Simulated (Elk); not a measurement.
**CsH (Fm-3m): optical spectra by all-electron TDDFT kernels and BSE**

Aim: the absorption spectrum of CsH (Fm-3m) from independent particles, RPA, two TDDFT kernels and the Bethe-Salpeter equation.

Main program and level: Elk 11.2.3 (patched build); PBEsol with a scissors shift, linear response and BSE, all-electron APW+lo.

The database entry behind the starting cell differs from later determinations by our own check (0.1 to 0.3 % short, probably kX units), so it need not match the best structure at ambient conditions.

## 1. Set-up

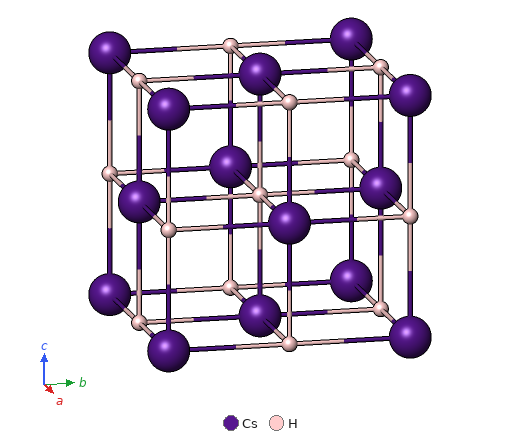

Start, viewed slightly off an axis; caesium purple, hydrogen pink. This picture shows the conventional cell, with its axes. Some periodic images of atoms are drawn too.

The cell and positions come from the Crystallography Open Database and are kept as given unless a step says otherwise. Spin-orbit coupling is left out unless a step names it.

## 2. Ground state

File elk.in:

```
tasks
  0

xctype
  22

rgkmax
  8.5

gmaxvr
  18.0

lmaxapw
  10

lmaxo
  8

nxlo
  2

lorbcnd
  .true.

autolinengy
  .true.

tshift
  .false.

ngridk
  6 6 6

swidth
  0.0005

maxscl
  80

sppath
  './'

avec
  -0.0000000000 6.0244468853 6.0244468853
  6.0244468853 -0.0000000000 6.0244468853
  6.0244468853 6.0244468853 -0.0000000000

atoms
  2
  'Cs.in'
  1
  0.0000000000 0.0000000000 0.0000000000
  'H.in'
  1
  0.5000000000 0.5000000000 0.5000000000
```

Started as:

```
OMP_NUM_THREADS=4 elk > log
```

Numbers of over 12 decimals in the logs are rounded to 6 here.

Output:

```text
┌─────────────────────────┐
│ Elk code version 11.2.3 │
└─────────────────────────┘

All units are atomic (Hartree, Bohr, etc.)

┌─────────────────────────────────────────────────┐
│ Ground-state run starting from atomic densities │
└─────────────────────────────────────────────────┘

Lattice vectors :
  -0.000000000       6.024446885       6.024446885
   6.024446885      -0.000000000       6.024446885
   6.024446885       6.024446885      -0.000000000

Reciprocal lattice vectors :
 -0.5214740396      0.5214740396      0.5214740396
  0.5214740396     -0.5214740396      0.5214740396
  0.5214740396      0.5214740396     -0.5214740396

Unit cell volume      :    437.3020719
Brillouin zone volume :   0.5672285347

Muffin-tin inner radius fraction :   0.1000000000E-01

Nuclei treated as point charges

Species : 1 (Cs)
 parameters loaded from : Cs.in
 name : caesium
 nuclear charge    :   -55.00000000
 electronic charge :    55.00000000
 atomic mass :    242271.8146
 muffin-tin radius :    2.800000000
 number of radial points in muffin-tin :   1393
 inner part over the whole radius :   0.9975634425E-02
 number on inner part of muffin-tin    :    996
 approximate nuclear radius :   0.9115647269E-04
 number of mesh points to nuclear radius :    503
 atomic positions (lattice), magnetic fields (Cartesian) :
  1 :   0.00000000  0.00000000  0.00000000    0.00000000  0.00000000  0.00000000

Species : 2 (H)
 parameters loaded from : H.in
 name : hydrogen
 nuclear charge    :   -1.000000000
 electronic charge :    1.000000000
 atomic mass :    1837.362221
 muffin-tin radius :    1.400000000
 number of radial points in muffin-tin :    393
 inner part over the whole radius :   0.9705542320E-02
 number on inner part of muffin-tin    :    258
 approximate nuclear radius :   0.2766748019E-04
 number of mesh points to nuclear radius :     78
 atomic positions (lattice), magnetic fields (Cartesian) :
  1 :   0.50000000  0.50000000  0.50000000    0.00000000  0.00000000  0.00000000

Total number of atoms per unit cell :    2
Total muffin-tin volume :    103.4463629
 ratio of muffin-tin to unit cell volume :   0.2365558490

Spin treatment :
 spin-unpolarised

Number of Bravais lattice symmetries :   48
Number of crystal symmetries         :   48
Crystal has inversion symmetry
Real symmetric eigensolver will be used

k-point grid :      6     6     6
k-point offset :    0.000000000       0.000000000       0.000000000
k-point set is reduced with full crystal symmetry group
Total number of k-points :       16

Muffin-tin radius times maximum |G+k| :    8.500000000
 using average radius
Maximum |G+k| for APW functions       :    4.047619048
Maximum (1/2)|G+k|²                   :    8.191609977
Maximum |G| for potential and density :    18.00000000
Constant for pseudocharge density :   13
 order of it for each species :   20  20
[...]
│ Loop number : 1 │
└─────────────────┘

Energies :
 Fermi                       :    -0.69854603738111E-01
 sum of occupied eigenvalues :     -4785.6883482672
 electron kinetic            :      8290.5307316793
 core electron kinetic       :      8052.6669472475
 Coulomb                     :     -15888.683943234
 Coulomb potential           :     -12826.582668857
 nuclear-nuclear             :     -580.70323798931
 electron-nuclear            :     -17795.145812413
 Hartree                     :      2487.1651071680
 Madelung                    :     -9475.3926088062
 xc potential                :     -249.63641108988
 exchange                    :     -186.49301132813
 correlation                 :     -3.384086
 electron entropic           :    -0.10361650718055E-11
 total energy                :     -7788.0303093216

Difference between fixed linearisation and Fermi energies (dlefe) :  -0.1733603152

Density of states at Fermi energy :   0.1999319727E-06
 (states/Hartree/unit cell)

Estimated indirect band gap :   0.1379489724
 from k-point 4 to k-point 4
Estimated direct band gap   :   0.1379489724
 at k-point 4

Charges :
 core                        :    36.00000000
 valence                     :    20.00000000
 interstitial                :    2.258126256
 muffin-tins (core leakage)
  species : 1 (Cs)
   atom 1                    :    52.88087802     (  0.1243467467E-04)
  species : 2 (H)
   atom 1                    :   0.8609957277     (   0.000000000    )
 total in muffin-tins        :    53.74187374
 total calculated charge     :    55.99998132
 total charge                :    56.00000000
 error                       :   0.1867543090E-04

[... loops left out ...]

┌──────────────────┐
│ Loop number : 19 │
└──────────────────┘

Energies :
 Fermi                       :     0.101020
 sum of occupied eigenvalues :     -4781.8225012378
 electron kinetic            :      8292.0209963943
 core electron kinetic       :      8052.7522724303
 Coulomb                     :     -15889.852827789
 Coulomb potential           :     -12824.057687119
 nuclear-nuclear             :     -580.70323798931
 electron-nuclear            :     -17799.758482955
 Hartree                     :      2490.6088931551
 Madelung                    :     -9477.8239842298
 xc potential                :     -249.78581051327
 exchange                    :     -186.52662931351
 correlation                 :     -3.390610
 electron entropic           :    -0.10361650718055E-11
 total energy                :     -7787.7490706826

Difference between fixed linearisation and Fermi energies (dlefe) :  -0.2426905886

Density of states at Fermi energy :   0.1999319630E-06
 (states/Hartree/unit cell)

Estimated indirect band gap :   0.7895017118E-01
 from k-point 4 to k-point 4
Estimated direct band gap   :   0.7895017118E-01
 at k-point 4

Charges :
 core                        :    36.00000000
 valence                     :    20.00000000
 interstitial                :    2.295481477
 muffin-tins (core leakage)
  species : 1 (Cs)
   atom 1                    :    53.01984572     (  0.1219838886E-04)
  species : 2 (H)
   atom 1                    :   0.6846728041     (   0.000000000    )
 total in muffin-tins        :    53.70451852
 total calculated charge     :    55.99998235
 total charge                :    56.00000000
 error                       :   0.1765225467E-04

┌──────────────────────────────┐
│ Self-consistent loop stopped │
└──────────────────────────────┘

Wrote STATE.OUT
```

The job ended after 18 s (4 threads of Arm Neoverse V2, shared host; peak memory 0.25 GiB; 49 s of CPU time).

Gap 2.15 eV, least direct gap 2.15 eV on this mesh.

## 3. TB09 potential

The TB09 potential is fitted to give wider gaps than a GGA at the cost of a density functional; the difference of the two least direct gaps sets the scissors shift.

elk.in, as its differences from that of step 2:

```diff
@@ -4,3 +4,3 @@
 xctype
-  22
+  100 208 12
 
@@ -18,9 +18,3 @@
 
-nxlo
-  2
-
 lorbcnd
-  .true.
-
-autolinengy
   .true.
@@ -37,3 +31,12 @@
 maxscl
-  80
+  35
+
+mixtype
+  3
+
+epspot
+  1.e-5
+
+epsengy
+  1.0
```

Started as:

```
OMP_NUM_THREADS=4 elk > log
```

Output:

```text
┌─────────────────────────┐
│ Elk code version 11.2.3 │
└─────────────────────────┘

All units are atomic (Hartree, Bohr, etc.)

┌─────────────────────────────────────────────────┐
│ Ground-state run starting from atomic densities │
└─────────────────────────────────────────────────┘

Lattice vectors :
  -0.000000000       6.024446885       6.024446885
   6.024446885      -0.000000000       6.024446885
   6.024446885       6.024446885      -0.000000000

Reciprocal lattice vectors :
 -0.5214740396      0.5214740396      0.5214740396
[...]
valence                     :    20.00000000
 interstitial                :    2.055990777
 muffin-tins (core leakage)
  species : 1 (Cs)
   atom 1                    :    53.10855670     (  0.1124461924E-04)
  species : 2 (H)
   atom 1                    :   0.8354525236     (   0.000000000    )
 total in muffin-tins        :    53.94400922
 total calculated charge     :    55.99998179
 total charge                :    56.00000000
 error                       :   0.1820670676E-04

Tran-Blaha '09 constant c :    1.310727023

┌──────────────────────────────┐
│ Self-consistent loop stopped │
└──────────────────────────────┘

Wrote STATE.OUT
[key lines of the parts left out:]
total energy                :     -7597.5419095866
```

Elapsed: 49 s, on 4 threads; peak memory 0.27 GiB.

Gap 4.40 eV, least direct gap 4.40 eV on this mesh. The potential's own target was not met, but the gap had settled. The shift taken is 2.255 eV.

## 4. Shifted mesh for spectra

Spectra converge faster on a mesh shifted off the symmetry points, so the states are solved again there.

elk.in, as its differences from that of step 3:

```diff
@@ -4,3 +4,3 @@
 xctype
-  100 208 12
+  22
 
@@ -18,3 +18,9 @@
 
+nxlo
+  2
+
 lorbcnd
+  .true.
+
+autolinengy
   .true.
@@ -25,3 +31,3 @@
 ngridk
-  6 6 6
+  4 4 4
 
@@ -31,12 +37,9 @@
 maxscl
-  35
+  80
 
-mixtype
-  3
+vkloff
+  0.05 0.15 0.25
 
-epspot
-  1.e-5
-
-epsengy
-  1.0
+nempty
+  10
```

Started as:

```
OMP_NUM_THREADS=4 elk > log
```

Output:

```text
┌─────────────────────────┐
│ Elk code version 11.2.3 │
└─────────────────────────┘

All units are atomic (Hartree, Bohr, etc.)

┌─────────────────────────────────────────────────┐
│ Ground-state run starting from atomic densities │
└─────────────────────────────────────────────────┘

Lattice vectors :
  -0.000000000       6.024446885       6.024446885
   6.024446885      -0.000000000       6.024446885
   6.024446885       6.024446885      -0.000000000

Reciprocal lattice vectors :
 -0.5214740396      0.5214740396      0.5214740396
[...]
Charges :
 core                        :    36.00000000
 valence                     :    20.00000000
 interstitial                :    2.295285558
 muffin-tins (core leakage)
  species : 1 (Cs)
   atom 1                    :    53.01986174     (  0.1219842868E-04)
  species : 2 (H)
   atom 1                    :   0.6848526981     (   0.000000000    )
 total in muffin-tins        :    53.70471444
 total calculated charge     :    55.99998293
 total charge                :    56.00000000
 error                       :   0.1707201071E-04

┌──────────────────────────────┐
│ Self-consistent loop stopped │
└──────────────────────────────┘

Wrote STATE.OUT
[key lines of the parts left out:]
total energy                :     -7787.7490481842
```

The job ended after 50 s (4 threads; peak memory 0.27 GiB; 3 min of CPU time).

Gap 2.25 eV, least direct gap 2.25 eV on this mesh.

## 5. Independent particles

The simplest spectrum: a sum over transitions, no local fields.

elk.in, as its differences from that of step 4:

```diff
@@ -1,3 +1,4 @@
 tasks
-  0
+  120
+  121
 
@@ -33,8 +34,2 @@
 
-swidth
-  0.0005
-
-maxscl
-  80
-
 vkloff
@@ -44,2 +39,20 @@
   10
+
+swidth
+  0.00551
+
+scissor
+  0.08287
+
+gmaxrf
+  2.5
+
+wplot
+  268 100 0
+  0.0 0.4926
+
+optcomp
+  1 1
+  2 2
+  3 3
```

Started as:

```
OMP_NUM_THREADS=4 elk > log
```

Output:

```text
┌─────────────────────────────────┐
│ Elk code version 11.2.3 started │
└─────────────────────────────────┘

Info(readinput): the functional depends on the density's gradient
 muffin-tin radial points multiplied by    2.00000
 (not where nrmtscf is given)

┌────────────────────┐
│ Current task : 120 │
└────────────────────┘

Info(genpmat): 1 of 64 k-points
Info(genpmat): 4 of 64 k-points
[... further progress lines ...]

Info(writepmat):
 momentum matrix elements written to file PMAT.OUT

┌────────────────────┐
│ Current task : 121 │
└────────────────────┘
Info(dielectric): 1 of 64 k-points
Info(dielectric): 2 of 64 k-points
[... further progress lines ...]

Info(dielectric):
 dielectric tensor written to EPSILON_ij.OUT
 optical conductivity written to SIGMA_ij.OUT
 for components
  i = 1, j = 1
  i = 2, j = 2
  i = 3, j = 3

┌──────────────────┐
│ Elk code stopped │
└──────────────────┘
```

Run time: 2.1 s. Hardware: 4 threads; peak memory 0.16 GiB; 6.6 s of CPU time.

ε(0) = 2.78, tallest peak 4.57 at 8.10 eV.

## 6. RPA with local fields

Local fields come in through the Hartree kernel.

elk.in, as its differences from that of step 5:

```diff
@@ -1,4 +1,3 @@
 tasks
-  120
-  121
+  320
 
@@ -47,3 +46,3 @@
 gmaxrf
-  2.5
+  1.5
 
@@ -57,2 +56,5 @@
   3 3
+
+fxctype
+  1
```

Started as:

```
OMP_NUM_THREADS=4 elk > log
```

Output:

```text
┌─────────────────────────────────┐
│ Elk code version 11.2.3 started │
└─────────────────────────────────┘

Info(readinput): the functional depends on the density's gradient
 muffin-tin radial points multiplied by    2.00000
 (not where nrmtscf is given)

┌────────────────────┐
│ Current task : 320 │
└────────────────────┘
Info(tddftlr): 1 of 64 k-points
Info(tddftlr): 2 of 64 k-points
[... further progress lines ...]

Info(tddftlr):
 Dielectric tensor written to EPSILON_TDDFT_ij.OUT
 Inverse written to EPSINV_TDDFT_ij.OUT
 Macroscopic part written to EPSM_TDDFT_ij.OUT
 for components
  i = 1, j = 1
  i = 2, j = 2
  i = 3, j = 3

 Faraday angle parameters Δδ and Δβ written to FARADAY.OUT
 MOKE Kerr angle written to KERR_TDDFT.OUT
 Magnetic linear dichroism (MLD) spectrum written to MLD.OUT

 Note that the q-vector is zero and therefore the head of the
 tensor is a 3 × 3 matrix and the wings are 3 × ngrf matrices

┌──────────────────┐
│ Elk code stopped │
└──────────────────┘
```

Elapsed: 5.7 s, on 4 threads; peak memory 0.18 GiB.

ε(0) = 2.46, tallest peak 3.95 at 8.20 eV.

## 7. Bootstrap kernel

The bootstrap kernel is long-ranged and tied to the screening, and can bind an exciton.

elk.in, as its differences from that of step 6:

```diff
@@ -58,3 +58,3 @@
 fxctype
-  1
+  210
```

Started as:

```
OMP_NUM_THREADS=4 elk > log
```

Output:

```text
┌─────────────────────────────────┐
│ Elk code version 11.2.3 started │
└─────────────────────────────────┘

Info(readinput): the functional depends on the density's gradient
 muffin-tin radial points multiplied by    2.00000
 (not where nrmtscf is given)

┌────────────────────┐
│ Current task : 320 │
└────────────────────┘
Info(tddftlr): 1 of 64 k-points
Info(tddftlr): 2 of 64 k-points
[... further progress lines ...]
Info(tddftlr): done 10 bootstrap iterations
 head of matrix v⁻¹⸍² f_xc v⁻¹⸍² :   0.2612577473
  multiplied by -4π gives α :   -3.283061679

Info(tddftlr):
 Dielectric tensor written to EPSILON_TDDFT_ij.OUT
 Inverse written to EPSINV_TDDFT_ij.OUT
 Macroscopic part written to EPSM_TDDFT_ij.OUT
 for components
  i = 1, j = 1
  i = 2, j = 2
  i = 3, j = 3

 Faraday angle parameters Δδ and Δβ written to FARADAY.OUT
 MOKE Kerr angle written to KERR_TDDFT.OUT
 Magnetic linear dichroism (MLD) spectrum written to MLD.OUT

 Note that the q-vector is zero and therefore the head of the
 tensor is a 3 × 3 matrix and the wings are 3 × ngrf matrices

┌──────────────────┐
│ Elk code stopped │
└──────────────────┘
```

Run time: 5.9 s. Hardware: 4 threads; peak memory 0.18 GiB.

ε(0) = 2.90, tallest peak 5.35 at 5.70 eV.

## 8. Adiabatic LDA kernel

A local kernel lacks the 1/q² term that binds excitons in a solid.

elk.in, as its differences from that of step 7:

```diff
@@ -58,3 +58,3 @@
 fxctype
-  210
+  3
```

Started as:

```
OMP_NUM_THREADS=4 elk > log
```

Output:

```text
┌─────────────────────────────────┐
│ Elk code version 11.2.3 started │
└─────────────────────────────────┘

Info(readinput): the functional depends on the density's gradient
 muffin-tin radial points multiplied by    2.00000
 (not where nrmtscf is given)

┌────────────────────┐
│ Current task : 320 │
└────────────────────┘
Info(tddftlr): 1 of 64 k-points
Info(tddftlr): 2 of 64 k-points
[... further progress lines ...]

Info(tddftlr):
 Dielectric tensor written to EPSILON_TDDFT_ij.OUT
 Inverse written to EPSINV_TDDFT_ij.OUT
 Macroscopic part written to EPSM_TDDFT_ij.OUT
 for components
  i = 1, j = 1
  i = 2, j = 2
  i = 3, j = 3

 Faraday angle parameters Δδ and Δβ written to FARADAY.OUT
 MOKE Kerr angle written to KERR_TDDFT.OUT
 Magnetic linear dichroism (MLD) spectrum written to MLD.OUT

 Note that the q-vector is zero and therefore the head of the
 tensor is a 3 × 3 matrix and the wings are 3 × ngrf matrices

┌──────────────────┐
│ Elk code stopped │
└──────────────────┘
```

Wall time 7.6 s (4 threads); peak memory 0.18 GiB; 22 s of CPU time.

ε(0) = 2.60, tallest peak 4.52 at 8.15 eV.

## 9. Inverse dielectric matrix

The static inverse dielectric matrix screens the electron-hole attraction in the next steps.

elk.in, as its differences from that of step 8:

```diff
@@ -1,3 +1,3 @@
 tasks
-  320
+  180
 
@@ -46,3 +46,3 @@
 gmaxrf
-  1.5
+  2.5
 
@@ -56,5 +56,2 @@
   3 3
-
-fxctype
-  3
```

Started as:

```
OMP_NUM_THREADS=4 elk > log
```

Output:

```text
┌─────────────────────────────────┐
│ Elk code version 11.2.3 started │
└─────────────────────────────────┘

Info(readinput): the functional depends on the density's gradient
 muffin-tin radial points multiplied by    2.00000
 (not where nrmtscf is given)

┌────────────────────┐
│ Current task : 180 │
└────────────────────┘

Info(epsinv): 1 of 8 q-points
Info(epsinv): 2 of 8 q-points
[... further progress lines ...]

Info(writeepsinv):
 inverse RPA dielectric function, ϵ⁻¹(G,G',q,w), written to EPSINV.OUT

┌──────────────────┐
│ Elk code stopped │
└──────────────────┘
```

Elapsed: 63 s, on 4 threads; peak memory 0.18 GiB.

## 10. BSE

Light makes an electron and a hole together. The Bethe-Salpeter equation adds their screened attraction and their exchange, in a window of bands around the gap.

elk.in, as its differences from that of step 9:

```diff
@@ -1,3 +1,5 @@
 tasks
-  180
+  185
+  186
+  187
 
@@ -57,2 +59,8 @@
 
+nvbse
+  3
+
+ncbse
+  3
+
 sppath
```

Started as:

```
OMP_NUM_THREADS=4 elk > log
```

Output:

```text
┌─────────────────────────────────┐
│ Elk code version 11.2.3 started │
└─────────────────────────────────┘

Info(readinput): the functional depends on the density's gradient
 muffin-tin radial points multiplied by    2.00000
 (not where nrmtscf is given)

┌────────────────────┐
│ Current task : 185 │
└────────────────────┘

Info(writehmlbse): setting up BSE Hamiltonian matrix
Info(hmlxbse): 1 of 64 k-points
Info(hmlxbse): 3 of 64 k-points
[... further progress lines ...]

Info(writehmlbse): BSE Hamiltonian matrix written to HMLBSE.OUT

┌────────────────────┐
│ Current task : 186 │
└────────────────────┘
Info(writeevbse): diagonalising the BSE Hamiltonian matrix

Info(writeevbse):
 BSE eigenvectors and eigenvalues written to EVBSE.OUT
 BSE eigenvalues written to EIGVAL_BSE.OUT

┌────────────────────┐
│ Current task : 187 │
└────────────────────┘

Info(dielectric_bse):
 dielectric tensor written to EPSILON_BSE_ij.OUT
 for components
  i = 1, j = 1
  i = 2, j = 2
  i = 3, j = 3

┌──────────────────┐
│ Elk code stopped │
└──────────────────┘
```

Run time: 48 s. Hardware: 4 threads; peak memory 0.2 GiB.

ε(0) = 2.64, tallest peak 5.08 at 3.55 eV; lowest state 3.527 eV.

The ε₂, BSE has structure finer than the step of the table below, so its rows give means over 0.5 eV, whole bins alone (the curve runs from 0 to 13.4 eV). Peaks (eV: height): 3.55: 5.08, 4.50: 5.00, 6.00: 3.93, 6.95: 2.74, 11.35: 3.74, 12.05: 3.05.

Broadening 0.15 eV; scissors 2.26 eV from TB09; shifted mesh; transition window only; mean of xx, yy and zz. Limits: finite bands, cutoff and mesh; exciton not shown settled in the k mesh. Table of ε₂, BSE by photon energy; means over each step:

```csv
photon energy (eV),"ε₂, BSE"
0.5,0.0103
1.0,0.0227
1.5,0.0406
2.0,0.0722
2.5,0.148
3.0,0.508
3.5,3.20
4.0,1.17
4.5,3.37
5.0,1.65
5.5,1.18
6.0,3.00
6.5,1.72
7.0,2.04
7.5,0.622
8.0,0.298
8.5,0.137
9.0,0.0827
9.5,0.0884
10.0,0.123
10.5,0.190
11.0,0.970
11.5,2.17
12.0,2.05
12.5,1.31
13.0,0.763
```

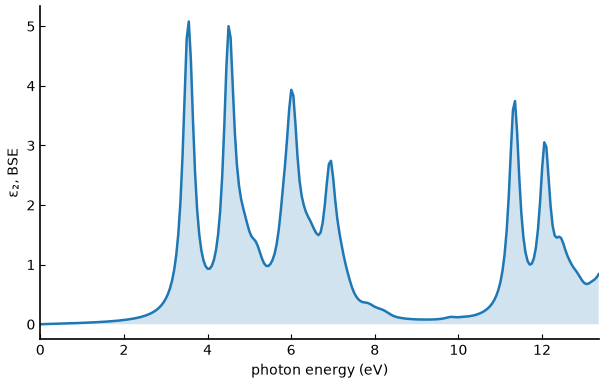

ε₂, BSE against photon energy.

(Part 1 of 2 ends here.)

[Paths, hosts, dates, memory and timing lines, banners, echoed tables and standing remarks are left out of the program output.]

[Logs are printed without paths, hosts, clocks, repeated set-up lines and the standing remarks that a program may print on its own settings, such as how far it seeks lower states.]

[Runs of the session that timed out or met a known fault of the program may be left out.]

[Hosts, paths, dates, database ids (printed as entryN), source tags and the programs' standing remarks are cut or masked in the printed files.]
